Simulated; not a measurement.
## Geometry relaxation, with input and output: Nb$_{2}$InC (part 1 of 2)

Nb$_{2}$InC (P6₃/mmc, 8 atoms in the cell), computed with DFT PBE, scalar-relativistic, plane waves, PAW, no spin polarisation.

The structure derives from a Materials Project entry. It belongs to a series of runs on one base structure; here: structure listed in a database for this formula (P6_3/mmc, No. 194). Figures and captions count atoms from 1; the log counts them from 0 in places.

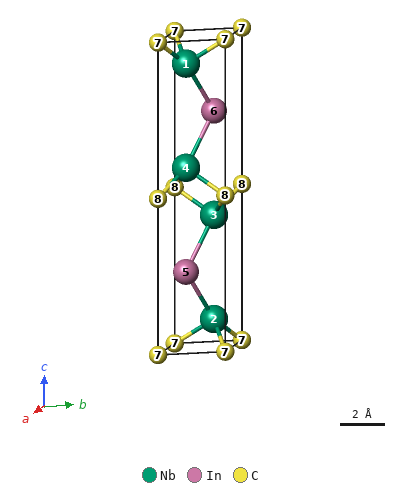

*The starting structure (ball-and-stick view of the cell of the calculation, seen slightly off an axis; atoms are numbered from 1 in the order of the input). An atom can appear more than once, as a periodic image.*

Input file
```yaml
crystal:
  lattice:
    - [3.1937601701, 0.0, 0.0]
    - [-1.596880085, 2.7658774409, 0.0]
    - [0.0, 0.0, 14.45404753]
  atoms:
    - { symbol: Nb, position: [0.66666667, 0.33333333, 0.91669271] }
    - { symbol: Nb, position: [0.33333333, 0.66666667, 0.08330729] }
    - { symbol: Nb, position: [0.33333333, 0.66666667, 0.41669271] }
    - { symbol: Nb, position: [0.66666667, 0.33333333, 0.58330729] }
    - { symbol: In, position: [0.66666667, 0.33333333, 0.25] }
    - { symbol: In, position: [0.33333333, 0.66666667, 0.75] }
    - { symbol: C, position: [0.0, 0.0, 0.0] }
    - { symbol: C, position: [0.0, 0.0, 0.5] }
basis:
  ecutwfc: 420
kpoints:
  mp_grid: { grid: [12, 12, 4] }
hamiltonian:
  xc: pbe
scf:
  occupations: { method: gaussian, width: 0.1 }
output:
  forces: true
  stress: true
  eigenvalues: true
relax:
  adjacent_minimum: "off"
  f_tol: 0.01
  max_steps: 80
  cell: { stress_tol: 0.05 }
```

Machine: 1 thread of Arm Neoverse N1, 24 GiB of memory available, shared host.

Command:
```bash
dft run input.yaml --threads 1 --pin off --max-ram 2560MiB --backend cpu --events-out ev --progress --plain --runs-dir out
```

The program's output
```
Engine: dft, aarch64-unknown-linux-gnu
Pseudopotentials: kind: paw
Pseudopotential: Nb, paw, valence charge 13, recommended cutoff 420 eV (normal), Nb.paw
Pseudopotential: In, paw, valence charge 13, recommended cutoff 420 eV (normal), In.paw
Pseudopotential: C, paw, valence charge 4, recommended cutoff 420 eV (normal), C.paw
Functional definition: PBE
  parameter kappa = 0.804
  parameter beta = 0.06672455060314922
  exchange = pbe_x(kappa = kappa, mu = beta*pi^2/3)
  correlation = pbe_c(beta = beta)
Crystal: 8 atoms, lattice volume = 127.681 Å³
Basis set: ecut = 420 eV, 2545 PW (Γ), exchange–correlation on 48×48×200 points (8 copies of the dense FFT grid, shifted against one another)
Bands: 52, of which v1, the nominal top of the filled ones, is band 43 counted from 1 (42 counted from 0)
Symmetry: 24 space group operations
Space group: P63/mmc (ITA 194), of the structure as read, at distance tolerance 5.0e-5 Å
k-points: 57 of 576
Non-local potential: Nb, projectors of the file, l = 0: 3, l = 1: 2, l = 2: 2, l = 3: 1
Non-local potential: In, projectors of the file, l = 0: 2, l = 1: 2, l = 2: 2, l = 3: 2
Non-local potential: C, projectors of the file, l = 0: 2, l = 1: 2, l = 2: 1
PAW form: soft (Blöchl's): semilocal exchange-correlation on the pseudo side does not see the compensation charge
PAW one-centre angular grid: Nb, 590 points (default); XC on 64 Gauss nodes
PAW one-centre angular grid: In, 590 points (default); XC on 64 Gauss nodes
PAW one-centre angular grid: C, 110 points (default); XC on 64 Gauss nodes
Initial density: superposition of atomic densities (neutral atoms: chi_scale 0, normalization atom), corrected by the library's trained network
Initial wavefunctions: pseudopotential atomic-orbital guess
Functional: x = pbe(κ = 0.804, μ = 0.2195149727645171), c = pbe(β = 0.06672455060314922)
SCF iter   1: F=—  HF=-29910.275712 eV  |F-HF|=—  |Δ(HF+E_count)|=         —  Δρ=4.06e-3  dr2=1.23e-2  ethr=1.77e-3  ⟨swp⟩=6.2  Hψ=11053  notcnv=0
preconditioner: auto → Kerker (q_TF=auto, 2.554 Å⁻¹)  [metal: Δε(μ)=0.090 eV  Ē_g=9.814 eV  σ=0.100 eV  W_gap=0.47  n_scr=40 (ndim 8)  ℏωp=24.1 eV  f_vac=0.000  D(μ)=4.33/eV (n_scr^D=40)]
SCF iter   2: F=—  HF=-29910.276980 eV  |F-HF|=—  |Δ(HF+E_count)|=   1.27e-3  Δρ=2.35e-3  dr2=5.64e-3  ethr=1.43e-5  ⟨swp⟩=1.5  Hψ=3699  notcnv=0  defer=1
SCF iter   3: F=—  HF=-29910.277237 eV  |F-HF|=—  |Δ(HF+E_count)|=   2.57e-4  Δρ=2.60e-4  dr2=2.82e-4  ethr=6.56e-6  ⟨swp⟩=2.0  Hψ=3126  notcnv=0  defer=1
SCF iter   4: F=—  HF=-29910.277197 eV  |F-HF|=—  |Δ(HF+E_count)|=   4.06e-5  Δρ=8.16e-5  dr2=2.71e-5  ethr=3.27e-7  ⟨swp⟩=2.3  Hψ=3694  notcnv=0  defer=1
SCF iter   5: F=—  HF=-29910.277202 eV  |F-HF|=—  |Δ(HF+E_count)|=   5.60e-6  Δρ=2.80e-5  dr2=1.44e-6  ethr=3.16e-8  ⟨swp⟩=2.0  Hψ=3548  notcnv=0  defer=1
SCF iter   6: F=-29910.277202 eV  HF=-29910.277202 eV  |F-HF|=5.81e-8  |Δ(HF+E_count)|=   1.25e-8  Δρ=7.20e-6  dr2=8.46e-8  ethr=1.16e-10  ⟨swp⟩=7.7  Hψ=13310  notcnv=0
SCF 1 converged in 6 iterations: F = -29910.277202 eV  dr2 = 8.46e-8
  greatest PAW one-centre occupation: 0.998 electrons in one spin orbital (limit 2), on the Nb atom at site 3 (counted from 0), in its partial waves of l = 0
relax step   1: F+E_penalty+E_count = -29910.27720225 eV  Δ(F+E_penalty+E_count) = +0.000e0 eV  max|allowed force component| = 4.545e-1 eV/Å  Δτ_max = 0.0000 Å  P = -0.754 GPa  Ω = 127.681 Å³  (6 SCF iters, dr2 threshold 1.00e-7 eV, accepted)
Crystal: 8 atoms, lattice volume = 129.535 Å³
Basis set: ecut = 420 eV, 2557 PW (Γ), exchange–correlation on 48×48×200 points (8 copies of the dense FFT grid, shifted against one another)
Initial density: handed on by an earlier stage of this run
Initial wavefunctions: those handed on with the density
iter 1 solved again at ethr=1.67e-4 eV; its pass at ethr=3.10e-3 eV (dr2=1.44e-1 eV) is discarded
SCF iter   1: F=—  HF=-29910.286583 eV  |F-HF|=—  |Δ(HF+E_count)|=         —  Δρ=5.44e-3  dr2=1.48e-1  ethr=1.67e-4  ⟨swp⟩=1.1  Hψ=12785  notcnv=0
preconditioner: auto → Kerker (q_TF=auto, 2.548 Å⁻¹)  [metal: Δε(μ)=0.019 eV  Ē_g=9.798 eV  σ=0.100 eV  W_gap=0.10  n_scr=40 (ndim 8)  ℏωp=24.0 eV  f_vac=0.000  D(μ)=4.02/eV (n_scr^D=28)]
SCF iter   2: F=—  HF=-29910.273951 eV  |F-HF|=—  |Δ(HF+E_count)|=   1.26e-2  Δρ=3.18e-3  dr2=6.67e-2  ethr=1.67e-4  ⟨swp⟩=1.0  Hψ=2964  notcnv=0
SCF iter   3: F=—  HF=-29910.264178 eV  |F-HF|=—  |Δ(HF+E_count)|=   9.77e-3  Δρ=6.39e-4  dr2=2.37e-3  ethr=7.75e-5  ⟨swp⟩=2.0  Hψ=3462  notcnv=0
SCF iter   4: F=—  HF=-29910.263773 eV  |F-HF|=—  |Δ(HF+E_count)|=   4.05e-4  Δρ=1.96e-4  dr2=1.07e-4  ethr=2.76e-6  ⟨swp⟩=2.0  Hψ=3767  notcnv=0  defer=2
SCF iter   5: F=—  HF=-29910.263789 eV  |F-HF|=—  |Δ(HF+E_count)|=   1.53e-5  Δρ=5.94e-5  dr2=7.03e-6  ethr=1.25e-7  ⟨swp⟩=2.0  Hψ=3838  notcnv=0  defer=2
SCF iter   6: F=-29910.263788 eV  HF=-29910.263788 eV  |F-HF|=1.14e-7  |Δ(HF+E_count)|=   7.81e-7  Δρ=1.24e-5  dr2=2.69e-7  ethr=9.30e-10  ⟨swp⟩=8.5  Hψ=12154  notcnv=0
SCF 2 converged in 6 iterations: F = -29910.263788 eV  dr2 = 2.69e-7
relax step   2: F+E_penalty+E_count = -29910.26378776 eV  Δ(F+E_penalty+E_count) = +1.341e-2 eV  max|allowed force component| = 5.155e-1 eV/Å  Δτ_max = 0.0470 Å  P = -0.605 GPa  Ω = 129.535 Å³  energy of the carried Pulay correction = -1.287e-3 eV  (6 SCF iters, dr2 threshold 8.00e-7 eV, rejected (line search))
Crystal: 8 atoms, lattice volume = 127.933 Å³
iter 1 solved again at ethr=4.44e-5 eV; its pass at ethr=3.10e-3 eV (dr2=3.82e-2 eV) is discarded
SCF iter   1: F=—  HF=-29910.301337 eV  |F-HF|=—  |Δ(HF+E_count)|=         —  Δρ=2.90e-3  dr2=3.82e-2  ethr=4.44e-5  ⟨swp⟩=1.1  Hψ=13172  notcnv=0
preconditioner: auto → Kerker (q_TF=auto, 2.554 Å⁻¹)  [metal: Δε(μ)=0.054 eV  Ē_g=9.882 eV  σ=0.100 eV  W_gap=0.29  n_scr=40 (ndim 8)  ℏωp=24.1 eV  f_vac=0.000  D(μ)=4.01/eV (n_scr^D=28)]
SCF iter   2: F=—  HF=-29910.298127 eV  |F-HF|=—  |Δ(HF+E_count)|=   3.21e-3  Δρ=1.75e-3  dr2=1.74e-2  ethr=4.44e-5  ⟨swp⟩=1.0  Hψ=2965  notcnv=0
SCF iter   3: F=—  HF=-29910.295525 eV  |F-HF|=—  |Δ(HF+E_count)|=   2.60e-3  Δρ=3.34e-4  dr2=4.44e-4  ethr=2.03e-5  ⟨swp⟩=2.0  Hψ=3484  notcnv=0
SCF iter   4: F=—  HF=-29910.295440 eV  |F-HF|=—  |Δ(HF+E_count)|=   8.43e-5  Δρ=8.93e-5  dr2=1.80e-5  ethr=5.17e-7  ⟨swp⟩=2.0  Hψ=3746  notcnv=0
SCF iter   5: F=—  HF=-29910.295458 eV  |F-HF|=—  |Δ(HF+E_count)|=   1.80e-5  Δρ=2.82e-5  dr2=1.68e-6  ethr=2.09e-8  ⟨swp⟩=2.0  Hψ=3880  notcnv=0
SCF iter   6: F=—  HF=-29910.295457 eV  |F-HF|=—  |Δ(HF+E_count)|=   1.32e-6  Δρ=6.13e-6  dr2=6.60e-8  ethr=1.95e-9  ⟨swp⟩=2.0  Hψ=3681  notcnv=0
SCF iter   7: F=—  HF=-29910.295457 eV  |F-HF|=—  |Δ(HF+E_count)|=   1.06e-8  Δρ=1.53e-6  dr2=4.00e-9  ethr=7.68e-11  ⟨swp⟩=2.8  Hψ=5119  notcnv=0
SCF iter   8: F=—  HF=-29910.295457 eV  |F-HF|=—  |Δ(HF+E_count)|=  6.00e-10  Δρ=4.40e-7  dr2=2.48e-10  ethr=4.66e-12  ⟨swp⟩=2.0  Hψ=4440  notcnv=0
SCF iter   9: F=-29910.295457 eV  HF=-29910.295457 eV  |F-HF|=7.28e-12  |Δ(HF+E_count)|=  8.00e-11  Δρ=1.23e-7  dr2=1.85e-11  ethr=1.00e-12  ⟨swp⟩=4.7  Hψ=10192  notcnv=0
SCF 3 converged in 9 iterations: F = -29910.295457 eV  dr2 = 1.85e-11
relax step   3: F+E_penalty+E_count = -29910.29545690 eV  Δ(F+E_penalty+E_count) = -1.825e-2 eV  max|allowed force component| = 1.696e-2 eV/Å  Δτ_max = 0.0201 Å  P = -0.006 GPa  Ω = 127.933 Å³  energy of the carried Pulay correction = -1.766e-4 eV  (9 SCF iters, accepted)
Crystal: 8 atoms, lattice volume = 127.974 Å³
iter 1 solved again at ethr=1.04e-7 eV; its pass at ethr=3.10e-3 eV (dr2=8.98e-5 eV) is discarded
SCF iter   1: F=—  HF=-29910.295512 eV  |F-HF|=—  |Δ(HF+E_count)|=         —  Δρ=1.47e-4  dr2=8.86e-5  ethr=1.04e-7  ⟨swp⟩=2.2  Hψ=12980  notcnv=0
preconditioner: auto → Kerker (q_TF=auto, 2.553 Å⁻¹)  [metal: Δε(μ)=0.036 eV  Ē_g=9.852 eV  σ=0.100 eV  W_gap=0.20  n_scr=40 (ndim 8)  ℏωp=24.1 eV  f_vac=0.000  D(μ)=3.88/eV (n_scr^D=28)]
SCF iter   2: F=—  HF=-29910.295525 eV  |F-HF|=—  |Δ(HF+E_count)|=   1.32e-5  Δρ=8.59e-5  dr2=3.59e-5  ethr=1.03e-7  ⟨swp⟩=1.0  Hψ=2966  notcnv=0
SCF iter   3: F=—  HF=-29910.295518 eV  |F-HF|=—  |Δ(HF+E_count)|=   6.60e-6  Δρ=1.71e-5  dr2=2.19e-6  ethr=4.17e-8  ⟨swp⟩=2.0  Hψ=3421  notcnv=0
SCF iter   4: F=—  HF=-29910.295518 eV  |F-HF|=—  |Δ(HF+E_count)|=   4.92e-7  Δρ=6.39e-6  dr2=7.11e-8  ethr=2.54e-9  ⟨swp⟩=2.0  Hψ=3699  notcnv=0
iter 5 did not close the SCF: its close was put off for the readings that it lacked (scf_convergence_deferred on its scf_iter line)
SCF iter   5: F=-29910.295518 eV  HF=-29910.295518 eV  |F-HF|=2.54e-9  |Δ(HF+E_count)|=   1.39e-8  Δρ=1.84e-6  dr2=4.81e-9  ethr=8.26e-11  ⟨swp⟩=2.0  Hψ=4090  notcnv=0
SCF iter   6: F=-29910.295518 eV  HF=-29910.295518 eV  |F-HF|=3.06e-10  |Δ(HF+E_count)|=   1.24e-9  Δρ=4.88e-7  dr2=4.53e-10  ethr=5.59e-12  ⟨swp⟩=2.0  Hψ=8479  notcnv=0
SCF 4 converged in 6 iterations: F = -29910.295518 eV  dr2 = 4.53e-10
relax step   4: F+E_penalty+E_count = -29910.29551770 eV  Δ(F+E_penalty+E_count) = -6.079e-5 eV  max|allowed force component| = 2.055e-3 eV/Å  Δτ_max = 0.0008 Å  P = -0.014 GPa  Ω = 127.974 Å³  energy of the carried Pulay correction = -2.046e-4 eV  (6 SCF iters, dr2 threshold 5.61e-8 eV, accepted)
Initial wavefunctions: pseudopotential atomic-orbital guess (no wavefunctions were taken with the density)
iter 1 solved again at ethr=3.17e-8 eV; its pass at ethr=3.10e-3 eV (dr2=2.72e-5 eV) is discarded
SCF iter   1: F=—  HF=-29910.295703 eV  |F-HF|=—  |Δ(HF+E_count)|=         —  Δρ=1.73e-5  dr2=1.90e-8  ethr=3.17e-8  ⟨swp⟩=3.7  Hψ=18663  notcnv=0
preconditioner: auto → Kerker (q_TF=auto, 2.553 Å⁻¹)  [metal: Δε(μ)=0.037 eV  Ē_g=9.854 eV  σ=0.100 eV  W_gap=0.21  n_scr=40 (ndim 8)  ℏωp=24.1 eV  f_vac=0.000  D(μ)=3.88/eV (n_scr^D=28)]
SCF iter   2: F=—  HF=-29910.295725 eV  |F-HF|=—  |Δ(HF+E_count)|=   2.25e-5  Δρ=8.80e-6  dr2=4.14e-9  ethr=2.21e-11  ⟨swp⟩=2.2  Hψ=5449  notcnv=0
SCF iter   3: F=—  HF=-29910.295725 eV  |F-HF|=—  |Δ(HF+E_count)|=   2.52e-7  Δρ=8.32e-7  dr2=9.77e-11  ethr=4.82e-12  ⟨swp⟩=3.0  Hψ=5135  notcnv=0
iter 4 did not close the SCF: its close was put off for the readings that it lacked (scf_convergence_deferred on its scf_iter line)
SCF iter   4: F=-29910.295725 eV  HF=-29910.295725 eV  |F-HF|=1.09e-11  |Δ(HF+E_count)|=   1.79e-9  Δρ=7.54e-8  dr2=6.07e-12  ethr=1.00e-12  ⟨swp⟩=1.0  Hψ=2964  notcnv=0
iter 5 did not close the SCF: its close was put off for the readings that it lacked (scf_convergence_deferred on its scf_iter line)
SCF iter   5: F=-29910.295725 eV  HF=-29910.295725 eV  |F-HF|=0.00e0  |Δ(HF+E_count)|=  1.09e-11  Δρ=2.15e-8  dr2=1.17e-12  ethr=1.00e-12  ⟨swp⟩=1.0  Hψ=2964  notcnv=0
iter 6 did not close the SCF: its close was put off for the readings that it lacked (scf_convergence_deferred on its scf_iter line)
SCF iter   6: F=-29910.295725 eV  HF=-29910.295725 eV  |F-HF|=0.00e0  |Δ(HF+E_count)|=    0.00e0  Δρ=7.17e-9  dr2=1.89e-13  ethr=1.00e-12  ⟨swp⟩=1.0  Hψ=2964  notcnv=0
iter 7 did not close the SCF: its close was put off for the readings that it lacked (scf_convergence_deferred on its scf_iter line)
SCF iter   7: F=-29910.295725 eV  HF=-29910.295725 eV  |F-HF|=0.00e0  |Δ(HF+E_count)|=    0.00e0  Δρ=1.92e-9  dr2=1.65e-14  ethr=1.00e-12  ⟨swp⟩=1.0  Hψ=2964  notcnv=0
SCF iter   8: F=-29910.295725 eV  HF=-29910.295725 eV  |F-HF|=1.46e-11  |Δ(HF+E_count)|=  7.28e-12  Δρ=6.33e-10  dr2=6.19e-16  ethr=1.00e-12  ⟨swp⟩=1.1  Hψ=6233  notcnv=0
SCF 5 converged in 8 iterations: F = -29910.295725 eV  dr2 = 6.19e-16
relax step   5: F+E_penalty+E_count = -29910.29572529 eV  Δ(F+E_penalty+E_count) = -2.076e-4 eV  max|allowed force component| = 2.048e-3 eV/Å  Δτ_max = 0.0000 Å  P = -0.012 GPa  Ω = 127.974 Å³  stress off target by 1.80e-2 GPa  SCF on the basis re-selected at this cell (its energy is not comparable with the rows above)  (8 SCF iters)
```

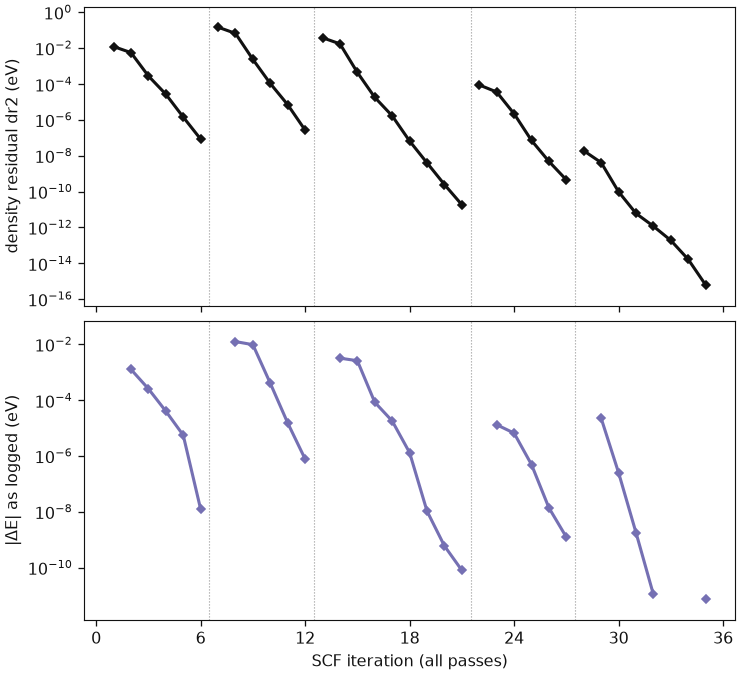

*Convergence of the self-consistent field: density residual dr2 and size of the energy change against the SCF iteration. The dotted lines part the SCF passes of the relaxation: geometry steps, rejected trials and re-solves on a re-selected basis.*

The 5 passes take 6 to 9 iterations each, 35 in all.

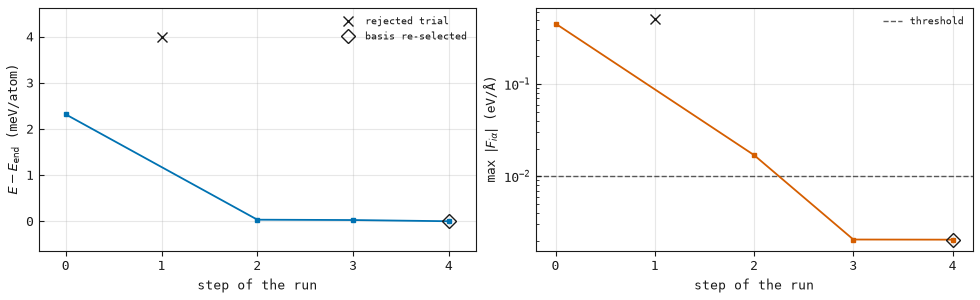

*Progress of the relaxation, step by step (the first geometry is step 0 here and step 1 in the log).*

Timing: the PBE cell relaxation behind this (8 atoms in its input) needed 3.5 min on one thread of Arm Neoverse N1. The machine was shared with other jobs. The program was a development build.
